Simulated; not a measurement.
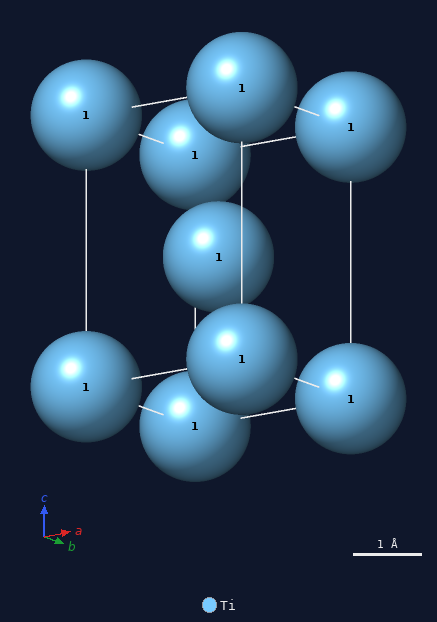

Figure 1. The structure (spheres-only view of the cell 2 times as large as that of the calculation, set on its symmetry axes, seen at an oblique angle; atoms are numbered from 1 in the order of the input).

# Run report: Ti (charge +10), single-point calculation

Ti (I4/mmm, 1 atom in the cell, total charge +10), computed with DFT, r2SCAN, plane waves, PAW, no spin polarisation.

The structure derives from an entry of the Crystallography Open Database. Some settings of this run were made unusual or wrong on purpose. Figures and captions count atoms from 1; the log counts them from 0 in places.

**Input file**
```yaml
crystal:
  lattice:
    - [0.0, 1.99955, 2.0909]
    - [1.99955, 0.0, 2.0909]
    - [1.99955, 1.99955, 0.0]
  atoms:
    - { symbol: Ti, position: [0.0, 0.0, 0.0] }
basis:
  ecutwfc: 500
kpoints:
  mp_grid: { grid: [20, 20, 20] }
hamiltonian:
  xc: r2scan
scf:
  occupations: { method: gaussian, width: 0.15 }
  max_iter: 75
output:
  forces: true
  eigenvalues: true
  stress: true
total_charge: 10
```

Launch command:
```bash
dft run input.yaml --threads 1 --pin off --max-ram 2560MiB --backend cpu --events-out ev --progress --plain --runs-dir out
```

**The program's output**
```
Engine: dft, aarch64-unknown-linux-gnu
Pseudopotentials: kind: paw
Pseudopotential: Ti, paw, valence charge 12, recommended cutoff 500 eV (meta_gga), Ti.paw
Functional definition: r2SCAN
  parameter k0 = 0.174
  parameter k1 = 0.065
  parameter a1 = 4.9479
  exchange = r2scan_x(k0 = k0, k1 = k1, a1 = a1)
  correlation = r2scan_c
Crystal: 1 atoms, lattice volume = 16.720 Å³
Basis set: ecut = 500 eV, 427 PW (Γ), exchange–correlation on 96×96×96 points (64 copies of the dense FFT grid, shifted against one another)
Bands: 5, of which v1, the nominal top of the filled ones, is band 1 counted from 1 (0 counted from 0)
Symmetry: 16 space group operations
Space group: I4/mmm (ITA 139), of the structure as read, at distance tolerance 2.6e-5 Å
k-points: 641 of 8000
Non-local potential: Ti, projectors of the file, l = 0: 3, l = 1: 2, l = 2: 3, l = 3: 1
PAW form: soft (Blöchl's): semilocal exchange-correlation on the pseudo side does not see the compensation charge
PAW frozen core: Ti, regenerated for the run's functional (the file was generated under x = pbe(κ = 0.804, μ = 0.2195149727645171), c = pbe(β = 0.06672455060314922))
PAW one-centre angular grid: Ti, 590 points (default); XC on 160 Gauss nodes
Initial density: superposition of atomic densities (neutral atoms scaled as one to the charged cell's electrons: chi_scale 0, normalization atom), corrected by the library's trained network
Initial wavefunctions: pseudopotential atomic-orbital guess
Functional: x = r2scan, c = r2scan; τ floored in thin density (d = 2e-4 eV/Å³)
SCF iter   1: F=—  HF=-2272.619414 eV  |F-HF|=—  |Δ(HF+E_count)|=         —  Δρ=2.36e-1  dr2=4.84e0  dr2_τ=1.23e1  ethr=1.77e-3  ⟨swp⟩=3.9  Hψ=30261  notcnv=0
preconditioner: auto → none  [insulator: Δε(μ)=32.958 eV  Ē_g=42.133 eV  σ=0.150 eV  W_gap=1.00  n_scr=0 (ndim 8)  ℏωp=12.8 eV  f_vac=0.000  D(μ)=0.00/eV (n_scr^D=0)  ε∞_Penn≈1.1]
SCF iter   2: F=—  HF=-2276.733601 eV  |F-HF|=—  |Δ(HF+E_count)|=    4.11e0  Δρ=1.16e-1  dr2=1.17e0  dr2_τ=7.81e-2  ethr=1.77e-3  ⟨swp⟩=4.8  Hψ=12786  notcnv=0
SCF iter   3: F=—  HF=-2290.192198 eV  |F-HF|=—  |Δ(HF+E_count)|=    1.35e1  Δρ=2.99e-3  dr2=3.45e-4  dr2_τ=8.39e-4  ethr=1.77e-3  ⟨swp⟩=4.0  Hψ=7696  notcnv=0
SCF iter   4: F=—  HF=-2290.195469 eV  |F-HF|=—  |Δ(HF+E_count)|=   3.27e-3  Δρ=1.02e-3  dr2=3.37e-5  dr2_τ=4.27e-5  ethr=1.72e-5  ⟨swp⟩=2.1  Hψ=6449  notcnv=0
SCF iter   5: F=—  HF=-2290.195203 eV  |F-HF|=—  |Δ(HF+E_count)|=   2.66e-4  Δρ=7.88e-5  dr2=3.32e-7  dr2_τ=1.93e-7  ethr=1.69e-6  ⟨swp⟩=2.4  Hψ=6691  notcnv=0
iter 6 met the thresholds in force, and the SCF goes on: an eigenvalue changes by 4.76 meV, over its tolerance of 2.00 meV (output.eigenvalues, Limitations)
SCF iter   6: F=-2290.195204 eV  HF=-2290.195204 eV  |F-HF|=8.61e-8  |Δ(HF+E_count)|=   4.99e-7  Δρ=4.32e-5  dr2=8.77e-8  dr2_τ=4.96e-8  ethr=5.00e-9  ⟨swp⟩=7.4  Hψ=29794  notcnv=0
SCF iter   7: F=-2290.195204 eV  HF=-2290.195204 eV  |F-HF|=2.69e-9  |Δ(HF+E_count)|=   9.42e-8  Δρ=2.44e-6  dr2=1.77e-10  dr2_τ=3.77e-10  ethr=4.39e-9  ⟨swp⟩=3.0  Hψ=18597  notcnv=0
SCF 1 converged in 7 iterations: F = -2290.195204 eV  dr2 = 1.77e-10
  greatest PAW one-centre occupation: 1.010 electrons in one spin orbital (limit 2), on the Ti atom at site 0 (counted from 0), in its partial waves of l = 0
SCF converged after 7 iterations
an eigenvalue changed by more than its tolerance at an iteration that met the thresholds in force, so the SCF went on 1 time: the last check found none over its tolerance
Free energy (F): -2290.195204 eV
Harris-Foulkes:  -2290.195204 eV  (|F-HF|=2.69e-9)
Internal energy: -2290.195204 eV  (E = F + TS)
E sigma→0 (E₀):  -2290.195204 eV
Fermi energy:    -82.343030 eV
--- Per-component energies (eV) ---
  E_band       = -191.488518
  E_kinetic    = 28.246281
  E_local      = -224.852843  (includes V_loc(G=0)·N_el)
  E_nonlocal   = 10.082342
  E_hartree    = 26.085005
  E_xc         = -10.779774
  E_vxc        = -12.517115  (∫ρ·V_xc dr)
  E_paw        = -947.703230  (= ΣΔE_a)
  E_vpaw       = -46.065843  (= ΣTr[D̂ρ^β])
  E_aug_tail   = 0.000025  (compensation charges beyond the density's cutoff)
  E_vtau       = 1.448555  (kinetic-family band-sum trace: ∫τ·v_τ [+ j·A + Jᵃ·Aᵃ] dr)
  E_ewald      = -1171.019552
  E_core_change = -0.253457  (= ΣΔE_core)
  E_smearing   = -0.000000  (= −TS)
  E_closure    = -0.000000  (closes the sum)
  E_deformation_potential = 234.201956  (in the stress; not in F)
  Σ components = -2290.195204   (vs F -2290.195204, Δ=0.00e0)
--- Forces (eV/Å), atoms counted from 1 ---
  atom   1  Ti     0.00000000     0.00000000     0.00000000
  max |Σ_I F_I| component: 3.70e-32 eV/Å
--- Stress (GPa, compression-positive) ---
     -428.159175       0.000000       0.000000
        0.000000    -428.159175       0.000000
        0.000000       0.000000    -451.260948
  P = ⅓ Tr σ = -435.8598 GPa (-4358.598 kbar)
--- Band table (eV; the first three rows and the last of 641) ---
  k-point 0: bands = ["-95.7512", "-68.9237", "-68.9237", "-68.8931", "-30.3873"]
  k-point 1: bands = ["-95.7509", "-68.9239", "-68.9235", "-68.8927", "-30.3856"]
  k-point 2: bands = ["-95.7505", "-68.9252", "-68.9240", "-68.8940", "-30.3820"]
  k-point 640: bands = ["-95.7433", "-68.9311", "-68.9311", "-68.9145", "-30.4047"]
```

**What the run reported**

- outcome: converged
- space group (tolerance 0.01 Å): I4/mmm (139)
- electrons treated: 2
- free energy: −2290.1952 eV
- Fermi energy: −82.343 eV
- gap on the k-point mesh: 26.79 eV
- pressure: −435.86 GPa
- largest force (length of the vector): under 0.001 eV/Å
- hardware: 1 thread of Arm Neoverse V2, 112 GiB of memory available, shared host
- wall time: 12 s
- peak memory: 0.44 GiB

**What went wrong**

The input was spoiled on purpose: a charge that the system can't hold (`total_charge`). The cell cannot bind or give up so many electrons; the background charge dominates. The program still converged, but the numbers can't be taken as results for the intended system.
